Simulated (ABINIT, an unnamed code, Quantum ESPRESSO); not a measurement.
# Phonons of Hf computed with Quantum ESPRESSO, ABINIT and the unnamed code

Hf (space group Fm3̄m, No. 225); a = 4.340 Å. All runs use LDA.

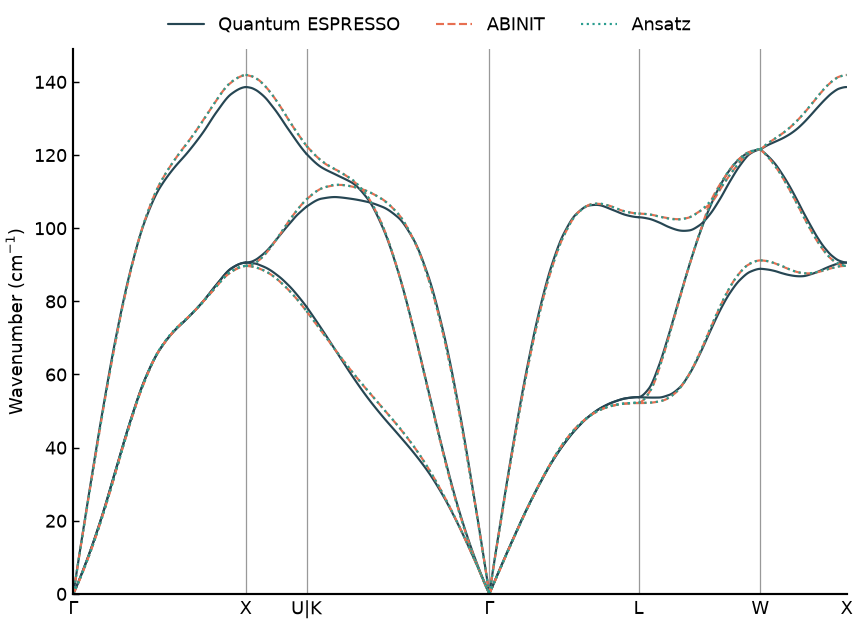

| branch at W | Quantum ESPRESSO (cm⁻¹) | ABINIT (cm⁻¹) | unnamed code (cm⁻¹) |
| --- | --- | --- | --- |
| 1 | 88.9 | 91.2 | 91.2 |
| 2 | 122 | 122 | 122 |
| 3 | 122 | 122 | 122 |

At the labelled points that lie on all the meshes, no frequency differs by more than 3.3 cm⁻¹, or 2.3 % of the highest one. Besides the program, at least the smearing and the cutoffs differ between the runs.

This is not the usual form of Hf, which has the space group P6₃/mmc.

Measured cost of this study's runs, whether or not they are used above (LDA, Hf, 1 atom, k-mesh 12×12×12), on shared hosts:

| program | run | cutoff | q-mesh | hardware | wall time |
| --- | --- | --- | --- | --- | --- |
| unnamed code | DFPT phonons and electron-phonon coupling | 789.1 eV | 4×4×4 | 4 threads of Arm Neoverse V2 | 2.1 min |

Each time is that of one step. Some steps read the files of earlier runs, which need not all be listed here.

[This study's Quantum ESPRESSO runs used version 7.5.]
